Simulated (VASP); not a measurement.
# Density of states of GaAs

GaAs, cubic, space group F4̄3m (No. 216); a = 5.745 Å. Computed with PBE in VASP (9 × 9 × 9 k-points). The cell was relaxed with PBE. Zero is the top of the valence band.

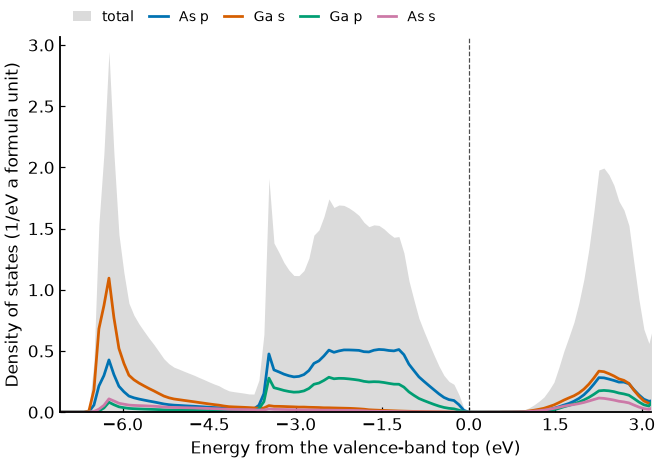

Between 0 and 0.16 eV the mesh has no states: that is the gap. From about −6.6 eV up to zero the filled states follow one another without a break and hold 6 electrons a formula unit. The run's other 12 electrons a formula unit lie deeper. Gaps from PBE tend to fall short of measured ones. Just above the gap the states are so sparse that the curve seems empty up to about 1.0 eV. The curves by orbital count only what lies inside spheres round the atoms. The run leaves out spin–orbit coupling, which splits some of these states by up to a few tenths of an eV.

Measured cost: 10 s on 2 MPI ranks of Intel Xeon Platinum 8488C (Sapphire Rapids), shared host (VASP, SCF and DOS, PBE, GaAs, 2 atoms, k-mesh 9×9×9, cutoff 400 eV).
